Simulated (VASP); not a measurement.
# BiPd: density of states

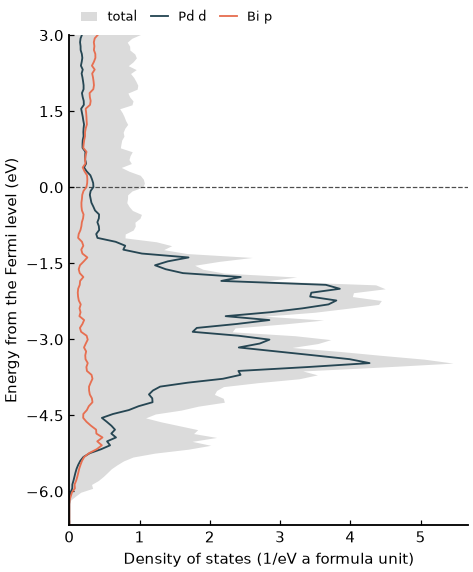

BiPd in the monoclinic space group P2₁, a = 5.694 Å, b = 10.733 Å, c = 5.698 Å and β = 101.1°. A rev-vdW-DF2 calculation by VASP (6 × 3 × 6 k-points). Zero is the Fermi level.

The density of states at the Fermi level is 1.1 per eV and formula unit; within 0.3 eV of it the states are a mix of Pd d (35 %) and Bi p (25 %). By $\gamma = \pi^2 k_B^2 N(E_F)/3$ this means an electronic heat capacity of 2.5 mJ/(mol K²) times the temperature, before electron–phonon coupling raises it. From about −6.2 eV up to zero the filled states follow one another without a break and hold 13 electrons a formula unit; taken together they are mostly Pd d (about 65 %). Of the uppermost eV alone Pd d makes up only about 40 %. The run's other 12 electrons a formula unit lie deeper. Shares are parts of the total, and like the curves by orbital they count only what lies inside spheres round the atoms. No spin–orbit coupling is included, which for Bi changes the states noticeably. BiPd is reported in other crystal structures too.

Cost of the run (VASP, SCF and DOS, rev-vdW-DF2, BiPd, 16 atoms, k-mesh 6×3×6, cutoff 400 eV): 6.1 min of wall time on 8 MPI ranks of AMD EPYC 7R43 (Zen 3), shared host.
